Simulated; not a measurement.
# C2H2O2 (singlet): wB97M-V, B2PLYP, RKS PBE0, RPA-PBE over a series of basis sets

Aim: see how these functionals change with the basis for C2H2O2 (singlet), beside the wave-function levels in the same sets.

Program: an electronic-structure code, Gaussian basis. Level of theory: all electrons in the functionals, frozen cores in the correlation of double hybrids and RPA. These are calculated values, not measurements.

Plan: wB97M-V, B2PLYP, RKS PBE0, RPA-PBE, at STO-3G; 6-31G; 6-31G*; cc-pVDZ; cc-pVTZ; cc-pVQZ.

19 further runs of the same task are left out: 2 that didn't finish, 17 set aside as unsound or not needed.

## (1) What is computed

The geometry is an MP2(full)/6-31G* stationary point (not a proven minimum).

6 atoms, charge 0, spin multiplicity 1.

Atoms are counted from 1 here; the program's logs count them from 0.

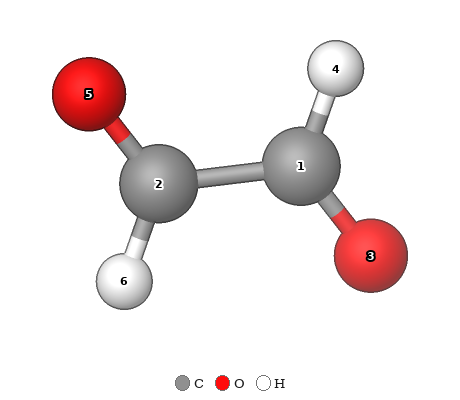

The geometry (carbon grey, oxygen red, hydrogen white); atoms are numbered from 1 in the order of the file.

No dispersion term is added; wB97M-V holds VV10 nonlocal correlation.

## (2) wB97M-V, STO-3G

Contents of in.yaml:

```yaml
crystal:
  periodic: [false, false, false]
  atoms:
    - {symbol: C, position_ang: [0.000000, 0.756430, 0.000000]}
    - {symbol: C, position_ang: [0.000000, -0.756430, 0.000000]}
    - {symbol: O, position_ang: [1.046090, 1.389916, 0.000000]}
    - {symbol: H, position_ang: [-0.999940, 1.228191, 0.000000]}
    - {symbol: O, position_ang: [-1.046090, -1.389916, 0.000000]}
    - {symbol: H, position_ang: [0.999940, -1.228191, 0.000000]}
basis:
  gaussian: {orbitals: STO-3G}
magnetization: {spin_polarized: true, initial_magnetization: 0}
hamiltonian: {xc: {name: wB97M-V}}
output: {orbitals: {seedname: orbitals}}
```

Started as:

```console
$ dft run in.yaml --threads 1 --pin off --events-out ev --progress --plain --max-ram 4096MiB --backend cpu
```

The program printed, shortened:

```text
Functional definition: wB97M-V
  name "wB97M-V"
  cite "Mardirossian & Head-Gordon, J. Chem. Phys. 144, 214110 (2016) doi:10.1063/1.4952647"
  cite "Becke, J. Chem. Phys. 107, 8554 (1997) doi:10.1063/1.475007"
  cite "Vydrov & Van Voorhis, J. Chem. Phys. 133, 244103 (2010) doi:10.1063/1.3521275"
  # Of w^i u^j: cxij and so on, Table III.
[...]
  gx(w, u) = 1 - cx + cx01*u + cx10*w
  gss(w, u) = css00 + css04*u^4 + css10*w + css20*w^2 + css43*w^4*u^3
  gos(w, u) = cos00 + cos10*w + (cos20 + cos21*u)*w^2 + (cos60 + cos61*u)*w^6
[...]
      + integral(e_c_pw_mod_opposite_spin*gos(b97_w_opposite, b97_u_opposite)) + vv10(b, c)
313 factors; integrals over basis functions are off by at most 4.2e-5 eV
106 factors; integrals over basis functions are off by at most 1.6e-6 eV
[...]
mean field -6115.93582725 eV, -224.7564961213 hartree, gradient 4.2e-5 eV, S^2 0.000000; 0 other end points of the search recorded, 0 dependent functions left out
reference -6115.93584363 eV, -224.7564967230 hartree; 15, 15 occupied and 7, 7 virtual orbitals, 313 factors
Total energy: -6115.93584363 eV, -224.7564967230 hartree
```

Wall time 2.7 s (1 thread of AMD EPYC 7R13, shared host).

From the report: ⟨S²⟩ of the determinant 0.000 (pure singlet: 0.00).

## (3) wB97M-V, 6-31G

in.yaml: that of step 2 with these lines changed.

```diff
@@ -10,3 +10,3 @@
 basis:
-  gaussian: {orbitals: STO-3G}
+  gaussian: {orbitals: 6-31G}
 magnetization: {spin_polarized: true, initial_magnetization: 0}
```

Same command.

The program printed, shortened:

```text
Functional definition: wB97M-V
  name "wB97M-V"
  cite "Mardirossian & Head-Gordon, J. Chem. Phys. 144, 214110 (2016) doi:10.1063/1.4952647"
  cite "Becke, J. Chem. Phys. 107, 8554 (1997) doi:10.1063/1.475007"
  cite "Vydrov & Van Voorhis, J. Chem. Phys. 133, 244103 (2010) doi:10.1063/1.3521275"
  # Of w^i u^j: cxij and so on, Table III.
[...]
  gx(w, u) = 1 - cx + cx01*u + cx10*w
  gss(w, u) = css00 + css04*u^4 + css10*w + css20*w^2 + css43*w^4*u^3
  gos(w, u) = cos00 + cos10*w + (cos20 + cos21*u)*w^2 + (cos60 + cos61*u)*w^6
[...]
      + integral(e_c_pw_mod_opposite_spin*gos(b97_w_opposite, b97_u_opposite)) + vv10(b, c)
468 factors; integrals over basis functions are off by at most 2.5e-4 eV
182 factors; integrals over basis functions are off by at most 4.0e-6 eV
[...]
mean field -6195.09987283 eV, -227.6657211371 hartree, gradient 7.8e-6 eV, S^2 0.000000; 0 other end points of the search recorded, 0 dependent functions left out
reference -6195.09989227 eV, -227.6657218514 hartree; 15, 15 occupied and 25, 25 virtual orbitals, 468 factors
Total energy: -6195.09989227 eV, -227.6657218514 hartree
```

Wall time 4.8 s (1 thread of AMD EPYC 7R13, shared host).

From the report: ⟨S²⟩ of the determinant 0.000 (pure singlet: 0.00).

## (4) wB97M-V, 6-31G*

in.yaml: that of step 3 with these lines changed.

```diff
@@ -10,3 +10,3 @@
 basis:
-  gaussian: {orbitals: 6-31G}
+  gaussian: {orbitals: "6-31G*"}
 magnetization: {spin_polarized: true, initial_magnetization: 0}
```

Same command.

The program printed, shortened:

```text
Functional definition: wB97M-V
  name "wB97M-V"
  cite "Mardirossian & Head-Gordon, J. Chem. Phys. 144, 214110 (2016) doi:10.1063/1.4952647"
  cite "Becke, J. Chem. Phys. 107, 8554 (1997) doi:10.1063/1.475007"
  cite "Vydrov & Van Voorhis, J. Chem. Phys. 133, 244103 (2010) doi:10.1063/1.3521275"
  # Of w^i u^j: cxij and so on, Table III.
[...]
  gx(w, u) = 1 - cx + cx01*u + cx10*w
  gss(w, u) = css00 + css04*u^4 + css10*w + css20*w^2 + css43*w^4*u^3
  gos(w, u) = cos00 + cos10*w + (cos20 + cos21*u)*w^2 + (cos60 + cos61*u)*w^6
[...]
      + integral(e_c_pw_mod_opposite_spin*gos(b97_w_opposite, b97_u_opposite)) + vv10(b, c)
607 factors; integrals over basis functions are off by at most 7.9e-4 eV
146 factors; integrals over basis functions are off by at most 4.0e-6 eV
[...]
mean field -6197.29523264 eV, -227.7463991221 hartree, gradient 6.7e-5 eV, S^2 0.000000; 0 other end points of the search recorded, 0 dependent functions left out
reference -6197.29525204 eV, -227.7463998347 hartree; 15, 15 occupied and 49, 49 virtual orbitals, 607 factors
Total energy: -6197.29525204 eV, -227.7463998347 hartree
```

Run time: 6 s. Hardware: 1 thread of AMD EPYC 7R13, shared host.

From the report: ⟨S²⟩ of the determinant 0.000 (pure singlet: 0.00).

## (5) wB97M-V, cc-pVDZ

in.yaml: that of step 4 with these lines changed.

```diff
@@ -10,3 +10,3 @@
 basis:
-  gaussian: {orbitals: "6-31G*"}
+  gaussian: {orbitals: cc-pVDZ}
 magnetization: {spin_polarized: true, initial_magnetization: 0}
```

Launched as before.

The program printed, shortened:

```text
Functional definition: wB97M-V
  name "wB97M-V"
  cite "Mardirossian & Head-Gordon, J. Chem. Phys. 144, 214110 (2016) doi:10.1063/1.4952647"
  cite "Becke, J. Chem. Phys. 107, 8554 (1997) doi:10.1063/1.475007"
  cite "Vydrov & Van Voorhis, J. Chem. Phys. 133, 244103 (2010) doi:10.1063/1.3521275"
  # Of w^i u^j: cxij and so on, Table III.
[...]
  gx(w, u) = 1 - cx + cx01*u + cx10*w
  gss(w, u) = css00 + css04*u^4 + css10*w + css20*w^2 + css43*w^4*u^3
  gos(w, u) = cos00 + cos10*w + (cos20 + cos21*u)*w^2 + (cos60 + cos61*u)*w^6
[...]
      + integral(e_c_pw_mod_opposite_spin*gos(b97_w_opposite, b97_u_opposite)) + vv10(b, c)
604 factors; integrals over basis functions are off by at most 1.2e-3 eV
168 factors; integrals over basis functions are off by at most 5.9e-6 eV
[...]
mean field -6197.79994061 eV, -227.7649467979 hartree, gradient 7.0e-5 eV, S^2 0.000000; 0 other end points of the search recorded, 0 dependent functions left out
reference -6197.79996533 eV, -227.7649477060 hartree; 15, 15 occupied and 51, 51 virtual orbitals, 604 factors
Total energy: -6197.79996533 eV, -227.7649477060 hartree
```

It took 6 s on 1 thread of AMD EPYC 7R13, shared host.

From the report: ⟨S²⟩ of the determinant 0.000 (pure singlet: 0.00).

## (6) wB97M-V, cc-pVTZ

in.yaml: that of step 5 with these lines changed.

```diff
@@ -10,5 +10,5 @@
 basis:
-  gaussian: {orbitals: cc-pVDZ}
+  gaussian: {orbitals: cc-pVTZ}
 magnetization: {spin_polarized: true, initial_magnetization: 0}
 hamiltonian: {xc: {name: wB97M-V}}
-output: {orbitals: {seedname: orbitals}}
+output: {forces: true, orbitals: {seedname: orbitals}}
```

Started as:

```console
$ dft run in.yaml --threads 2 --pin off --events-out ev --progress --plain --max-ram 24576MiB --backend cuda --devices 0, --max-vram 18GiB
```

The program printed, shortened:

```text
Functional definition: wB97M-V
  name "wB97M-V"
  cite "Mardirossian & Head-Gordon, J. Chem. Phys. 144, 214110 (2016) doi:10.1063/1.4952647"
  cite "Becke, J. Chem. Phys. 107, 8554 (1997) doi:10.1063/1.475007"
  cite "Vydrov & Van Voorhis, J. Chem. Phys. 133, 244103 (2010) doi:10.1063/1.3521275"
  # Of w^i u^j: cxij and so on, Table III.
[...]
  gx(w, u) = 1 - cx + cx01*u + cx10*w
  gss(w, u) = css00 + css04*u^4 + css10*w + css20*w^2 + css43*w^4*u^3
  gos(w, u) = cos00 + cos10*w + (cos20 + cos21*u)*w^2 + (cos60 + cos61*u)*w^6
[...]
      + integral(e_c_pw_mod_opposite_spin*gos(b97_w_opposite, b97_u_opposite)) + vv10(b, c)
782 factors; their error is unknown
174 factors; integrals over basis functions are off by at most 8.5e-6 eV
[...]
mean field -6199.69244314 eV, -227.8344949828 hartree, gradient 6.2e-5 eV, S^2 0.000000; 0 other end points of the search recorded, 0 dependent functions left out
[...]
reference -6199.69247440 eV, -227.8344961318 hartree; 15, 15 occupied and 133, 133 virtual orbitals, 782 factors
Total energy: -6199.69247440 eV, -227.8344961318 hartree
Atom 0 at     0.000000     0.756430     0.000000 Å, force     1.392707     1.073939     0.000000 eV/Å
Atom 1 at     0.000000    -0.756430     0.000000 Å, force    -1.392707    -1.073939    -0.000000 eV/Å
Atom 2 at     1.046090     1.389916     0.000000 Å, force    -1.621349    -1.015087    -0.000000 eV/Å
Atom 3 at    -0.999940     1.228191     0.000000 Å, force     0.145490    -0.040510     0.000000 eV/Å
Atom 4 at    -1.046090    -1.389916     0.000000 Å, force     1.621349     1.015087     0.000000 eV/Å
Atom 5 at     0.999940    -1.228191     0.000000 Å, force    -0.145490     0.040510     0.000000 eV/Å
Dipole moment:    -0.000000    -0.000000    -0.000000 e Å
```

It took 20 s on 1 × H100 (card shared with other runs) with 2 threads of AMD EPYC 7R13, shared host; peak host memory 0.86 GiB.

From the report: ⟨S²⟩ of the determinant 0.000 (pure singlet: 0.00).

## (7) wB97M-V, cc-pVQZ

in.yaml: that of step 6 with these lines changed.

```diff
@@ -10,5 +10,5 @@
 basis:
-  gaussian: {orbitals: cc-pVTZ}
+  gaussian: {orbitals: cc-pVQZ}
 magnetization: {spin_polarized: true, initial_magnetization: 0}
 hamiltonian: {xc: {name: wB97M-V}}
-output: {forces: true, orbitals: {seedname: orbitals}}
+output: {orbitals: {seedname: orbitals}}
```

Launched as before.

The program printed, shortened:

```text
Functional definition: wB97M-V
  name "wB97M-V"
  cite "Mardirossian & Head-Gordon, J. Chem. Phys. 144, 214110 (2016) doi:10.1063/1.4952647"
  cite "Becke, J. Chem. Phys. 107, 8554 (1997) doi:10.1063/1.475007"
  cite "Vydrov & Van Voorhis, J. Chem. Phys. 133, 244103 (2010) doi:10.1063/1.3521275"
  # Of w^i u^j: cxij and so on, Table III.
[...]
  gx(w, u) = 1 - cx + cx01*u + cx10*w
  gss(w, u) = css00 + css04*u^4 + css10*w + css20*w^2 + css43*w^4*u^3
  gos(w, u) = cos00 + cos10*w + (cos20 + cos21*u)*w^2 + (cos60 + cos61*u)*w^6
[...]
      + integral(e_c_pw_mod_opposite_spin*gos(b97_w_opposite, b97_u_opposite)) + vv10(b, c)
854 factors; their error is unknown
202 factors; integrals over basis functions are off by at most 9.9e-6 eV
[...]
mean field -6200.22669982 eV, -227.8541285538 hartree, gradient 1.1e-5 eV, S^2 0.000000; 0 other end points of the search recorded, 0 dependent functions left out
reference -6200.22673766 eV, -227.8541299444 hartree; 15, 15 occupied and 265, 265 virtual orbitals, 854 factors
Total energy: -6200.22673766 eV, -227.8541299444 hartree
```

Run time: 17 s. Hardware: 1 × H100 (card shared with other runs) with 2 threads of AMD EPYC 7R13, shared host; peak host memory 0.95 GiB.

From the report: ⟨S²⟩ of the determinant 0.000 (pure singlet: 0.00).

## (8) B2PLYP, STO-3G

in.yaml: that of step 7 with these lines changed.

```diff
@@ -10,5 +10,5 @@
 basis:
-  gaussian: {orbitals: cc-pVQZ}
+  gaussian: {orbitals: STO-3G}
 magnetization: {spin_polarized: true, initial_magnetization: 0}
-hamiltonian: {xc: {name: wB97M-V}}
-output: {orbitals: {seedname: orbitals}}
+hamiltonian: {xc: {name: B2PLYP}}
+correlation: {electrons: outside_noble_gas}
```

Started as:

```console
$ dft run in.yaml --threads 1 --pin off --events-out ev --progress --plain --max-ram 4096MiB --backend cpu
```

The program printed, shortened:

```text
Functional definition: B2PLYP
  name "B2PLYP"
  cite "Grimme, J. Chem. Phys. 124, 034108 (2006) doi:10.1063/1.2148954"
  cite "Becke, Phys. Rev. A 38, 3098 (1988) doi:10.1103/PhysRevA.38.3098"
  cite "Lee, Yang & Parr, Phys. Rev. B 37, 785 (1988) doi:10.1103/PhysRevB.37.785"
[...]
313 factors; integrals over basis functions are off by at most 4.2e-5 eV
[...]
mean field -6105.13540801 eV, -224.3595880349 hartree, gradient 2.3e-6 eV, S^2 0.000000; 2 other end points of the search recorded, 0 dependent functions left out
4 core orbitals not correlated: weight in the atoms' cores, before any rotation towards them, 1.000 or more for the frozen orbitals, at most 0.000 for the correlated occupied ones
reference -6105.13548403 eV, -224.3595908287 hartree; 11, 11 occupied and 7, 7 virtual orbitals, 313 factors
second order -8.37159257 eV of doubles, -0.00000000 eV of singles
Total energy: -6107.39581403 eV, -224.4426564239 hartree
```

Wall time 1.1 s (1 thread of AMD EPYC 7R13, shared host).

From the report: ⟨S²⟩ of the determinant 0.000 (pure singlet: 0.00).

## (9) B2PLYP, 6-31G

in.yaml: that of step 8 with these lines changed.

```diff
@@ -10,3 +10,3 @@
 basis:
-  gaussian: {orbitals: STO-3G}
+  gaussian: {orbitals: 6-31G}
 magnetization: {spin_polarized: true, initial_magnetization: 0}
```

The command is unchanged.

The program printed, shortened:

```text
Functional definition: B2PLYP
  name "B2PLYP"
  cite "Grimme, J. Chem. Phys. 124, 034108 (2006) doi:10.1063/1.2148954"
  cite "Becke, Phys. Rev. A 38, 3098 (1988) doi:10.1103/PhysRevA.38.3098"
  cite "Lee, Yang & Parr, Phys. Rev. B 37, 785 (1988) doi:10.1103/PhysRevB.37.785"
[...]
468 factors; integrals over basis functions are off by at most 2.5e-4 eV
[...]
mean field -6185.55842588 eV, -227.3150794292 hartree, gradient 3.9e-6 eV, S^2 0.000000; 2 other end points of the search recorded, 0 dependent functions left out
4 core orbitals not correlated: weight in the atoms' cores, before any rotation towards them, 1.000 or more for the frozen orbitals, at most 0.000 for the correlated occupied ones
reference -6185.55851017 eV, -227.3150825265 hartree; 11, 11 occupied and 25, 25 virtual orbitals, 468 factors
second order -15.06391598 eV of doubles, -0.00000000 eV of singles
Total energy: -6189.62576748 eV, -227.4645514758 hartree
```

It took 1.7 s on 1 thread of AMD EPYC 7R13, shared host.

From the report: ⟨S²⟩ of the determinant 0.000 (pure singlet: 0.00).

## (10) B2PLYP, 6-31G*

in.yaml: that of step 9 with these lines changed.

```diff
@@ -10,3 +10,3 @@
 basis:
-  gaussian: {orbitals: 6-31G}
+  gaussian: {orbitals: "6-31G*"}
 magnetization: {spin_polarized: true, initial_magnetization: 0}
```

Same command.

The program printed, shortened:

```text
Functional definition: B2PLYP
  name "B2PLYP"
  cite "Grimme, J. Chem. Phys. 124, 034108 (2006) doi:10.1063/1.2148954"
  cite "Becke, Phys. Rev. A 38, 3098 (1988) doi:10.1103/PhysRevA.38.3098"
  cite "Lee, Yang & Parr, Phys. Rev. B 37, 785 (1988) doi:10.1103/PhysRevB.37.785"
[...]
607 factors; integrals over basis functions are off by at most 7.9e-4 eV
[...]
mean field -6188.03448826 eV, -227.4060730433 hartree, gradient 1.3e-6 eV, S^2 0.000000; 2 other end points of the search recorded, 0 dependent functions left out
4 core orbitals not correlated: weight in the atoms' cores, before any rotation towards them, 1.000 or more for the frozen orbitals, at most 0.000 for the correlated occupied ones
reference -6188.03457080 eV, -227.4060760763 hartree; 11, 11 occupied and 49, 49 virtual orbitals, 607 factors
second order -20.40981353 eV of doubles, -0.00000000 eV of singles
Total energy: -6193.54522045 eV, -227.6085887158 hartree
```

It took 2.5 s on 1 thread of AMD EPYC 7R13, shared host.

From the report: ⟨S²⟩ of the determinant 0.000 (pure singlet: 0.00).

## (11) B2PLYP, cc-pVDZ

in.yaml: that of step 10 with these lines changed.

```diff
@@ -10,3 +10,3 @@
 basis:
-  gaussian: {orbitals: "6-31G*"}
+  gaussian: {orbitals: cc-pVDZ}
 magnetization: {spin_polarized: true, initial_magnetization: 0}
```

Launched as before.

The program printed, shortened:

```text
Functional definition: B2PLYP
  name "B2PLYP"
  cite "Grimme, J. Chem. Phys. 124, 034108 (2006) doi:10.1063/1.2148954"
  cite "Becke, Phys. Rev. A 38, 3098 (1988) doi:10.1103/PhysRevA.38.3098"
  cite "Lee, Yang & Parr, Phys. Rev. B 37, 785 (1988) doi:10.1103/PhysRevB.37.785"
[...]
604 factors; integrals over basis functions are off by at most 1.2e-3 eV
[...]
mean field -6188.53221159 eV, -227.4243640380 hartree, gradient 7.8e-7 eV, S^2 0.000000; 2 other end points of the search recorded, 0 dependent functions left out
4 core orbitals not correlated: weight in the atoms' cores, before any rotation towards them, 1.000 or more for the frozen orbitals, at most 0.000 for the correlated occupied ones
reference -6188.53231414 eV, -227.4243678067 hartree; 11, 11 occupied and 51, 51 virtual orbitals, 604 factors
second order -20.94099560 eV of doubles, -0.00000000 eV of singles
Total energy: -6194.18638295 eV, -227.6321510031 hartree
```

It took 3.3 s on 1 thread of AMD EPYC 7R13, shared host.

From the report: ⟨S²⟩ of the determinant 0.000 (pure singlet: 0.00).

## (12) B2PLYP, cc-pVTZ

in.yaml: that of step 11 with these lines changed.

```diff
@@ -10,3 +10,3 @@
 basis:
-  gaussian: {orbitals: cc-pVDZ}
+  gaussian: {orbitals: cc-pVTZ}
 magnetization: {spin_polarized: true, initial_magnetization: 0}
```

Started as:

```console
$ dft run in.yaml --threads 2 --pin off --events-out ev --progress --plain --max-ram 24576MiB --backend cuda --devices 0, --max-vram 18GiB
```

The program printed, shortened:

```text
Functional definition: B2PLYP
  name "B2PLYP"
  cite "Grimme, J. Chem. Phys. 124, 034108 (2006) doi:10.1063/1.2148954"
  cite "Becke, Phys. Rev. A 38, 3098 (1988) doi:10.1103/PhysRevA.38.3098"
  cite "Lee, Yang & Parr, Phys. Rev. B 37, 785 (1988) doi:10.1103/PhysRevB.37.785"
[...]
881 factors; integrals over basis functions are off by at most 1.1e-3 eV
[...]
mean field -6190.39268824 eV, -227.4927352940 hartree, gradient 1.2e-6 eV, S^2 0.000000; 2 other end points of the search recorded, 0 dependent functions left out
4 core orbitals not correlated: weight in the atoms' cores, before any rotation towards them, 1.000 or more for the frozen orbitals, at most 0.000 for the correlated occupied ones
reference -6190.39281257 eV, -227.4927398631 hartree; 11, 11 occupied and 133, 133 virtual orbitals, 881 factors
second order -25.69931977 eV of doubles, -0.00000000 eV of singles
Total energy: -6197.33162891 eV, -227.7477366602 hartree
```

Run time: 15 s. Hardware: 1 × H100 (card shared with other runs) with 2 threads of AMD EPYC 7R13, shared host; peak host memory 0.82 GiB.

From the report: ⟨S²⟩ of the determinant 0.000 (pure singlet: 0.00).

## (13) B2PLYP, cc-pVQZ

in.yaml: that of step 12 with these lines changed.

```diff
@@ -10,3 +10,3 @@
 basis:
-  gaussian: {orbitals: cc-pVTZ}
+  gaussian: {orbitals: cc-pVQZ}
 magnetization: {spin_polarized: true, initial_magnetization: 0}
```

Launched as before.

The program printed, shortened:

```text
Functional definition: B2PLYP
  name "B2PLYP"
  cite "Grimme, J. Chem. Phys. 124, 034108 (2006) doi:10.1063/1.2148954"
  cite "Becke, Phys. Rev. A 38, 3098 (1988) doi:10.1103/PhysRevA.38.3098"
  cite "Lee, Yang & Parr, Phys. Rev. B 37, 785 (1988) doi:10.1103/PhysRevB.37.785"
[...]
1697 factors; integrals over basis functions are off by at most 1.3e-3 eV
[...]
mean field -6190.88670287 eV, -227.5108899969 hartree, gradient 2.5e-6 eV, S^2 0.000000; 2 other end points of the search recorded, 0 dependent functions left out
4 core orbitals not correlated: weight in the atoms' cores, before any rotation towards them, 1.000 or more for the frozen orbitals, at most 0.000 for the correlated occupied ones
reference -6190.88684177 eV, -227.5108951012 hartree; 11, 11 occupied and 265, 265 virtual orbitals, 1697 factors
second order -27.34821879 eV of doubles, -0.00000000 eV of singles
Total energy: -6198.27086084 eV, -227.7822527971 hartree
```

It took 19 s on 1 × H100 (card shared with other runs) with 2 threads of AMD EPYC 7R13, shared host; peak host memory 1.3 GiB.

From the report: ⟨S²⟩ of the determinant 0.000 (pure singlet: 0.00).

## (14) RKS PBE0, STO-3G

in.yaml: that of step 13 with these lines changed.

```diff
@@ -10,5 +10,3 @@
 basis:
-  gaussian: {orbitals: cc-pVQZ}
-magnetization: {spin_polarized: true, initial_magnetization: 0}
-hamiltonian: {xc: {name: B2PLYP}}
-correlation: {electrons: outside_noble_gas}
+  gaussian: {orbitals: STO-3G}
+hamiltonian: {xc: {name: PBE0}}
```

Started as:

```console
$ dft run in.yaml --threads 1 --pin off --events-out ev --progress --plain --max-ram 4096MiB --backend cpu
```

The program printed:

```text
Functional definition: PBE0
  name "PBE0"
  cite "Adamo & Barone, J. Chem. Phys. 110, 6158 (1999) doi:10.1063/1.478522"
  cite "Perdew, Burke & Ernzerhof, Phys. Rev. Lett. 77, 3865 (1996) doi:10.1103/PhysRevLett.77.3865"
  parent pbe
  parameter a = 0.25
  parameter kappa = 0.804
  parameter beta = 0.06672455060314922
  exchange = (1 - a)*pbe_x(kappa = kappa, mu = beta*pi^2/3) + a*exact_x
  correlation = pbe_c(beta = beta)
313 factors; integrals over basis functions are off by at most 4.2e-5 eV
mean field evaluation 1: about -6106.5373 eV, gradient 3.4e1 eV
mean field evaluation 2: about -6096.4605 eV, gradient 7.5e1 eV
mean field evaluation 4: about -6109.9379 eV, gradient 3.7e-1 eV
mean field evaluation 8: about -6109.9065 eV, gradient 4.5e-3 eV
mean field -6109.90646068 eV, -224.5349209868 hartree, gradient 1.9e-5 eV, S^2 0.000000; 0 other end points of the search recorded, 0 dependent functions left out
reference -6109.90647039 eV, -224.5349213436 hartree; 15, 15 occupied and 7, 7 virtual orbitals, 313 factors
Total energy: -6109.90647039 eV, -224.5349213436 hartree
```

Run time: 0.45 s. Hardware: 1 thread of AMD EPYC 7R13, shared host.

[end of part 1 of 2]
